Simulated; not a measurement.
# How the magnetic order of NaNiO₂ melts

NaNiO₂ (space group R3̄m, No. 166); a = 2.945 Å and c = 15.519 Å. Classical Heisenberg spins (512 of them), simulated by Monte Carlo with exchange couplings computed with PBEsol with a Hubbard term (U − J = 6.0 eV on Ni, a chosen value on which the result depends).

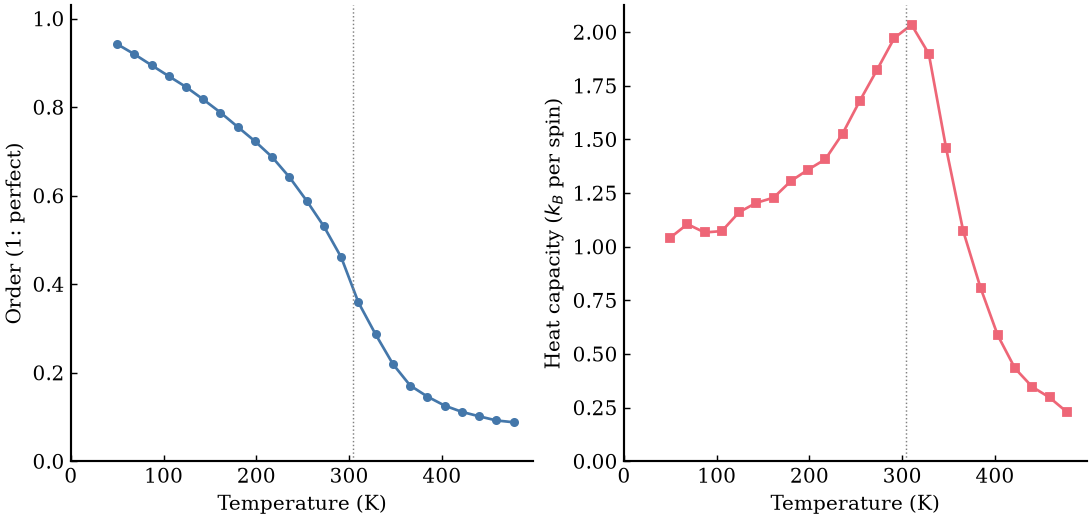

The heat capacity peaks near 304 K, where the ferromagnetic order breaks down; the grid of temperatures makes this uncertain by some 19 K. Mean-field theory with the same couplings puts the transition at 413 K, about 40 % higher, because it leaves out the fluctuations of neighbouring spins. Couplings and temperature belong to the order that was computed; the real material may order differently. Above the peak a little order remains because the simulated piece of crystal is finite, and the scatter of the points is statistical. Towards low temperature the heat capacity tends to one k_B per spin, not to zero: the spins are classical vectors. A weak magnetic anisotropy is included.

Whether NaNiO₂ takes this structure at room conditions isn't tested here.

The run (SCF, exchange couplings and bands, from a saved state, PBEsol+U, spin-polarised, NaNiO2, 4 atoms, k-mesh 10×10×10, cutoff 420 eV) took 5 min on 4 threads of Arm Neoverse N1, shared host. The earlier runs whose files it reads are not counted.
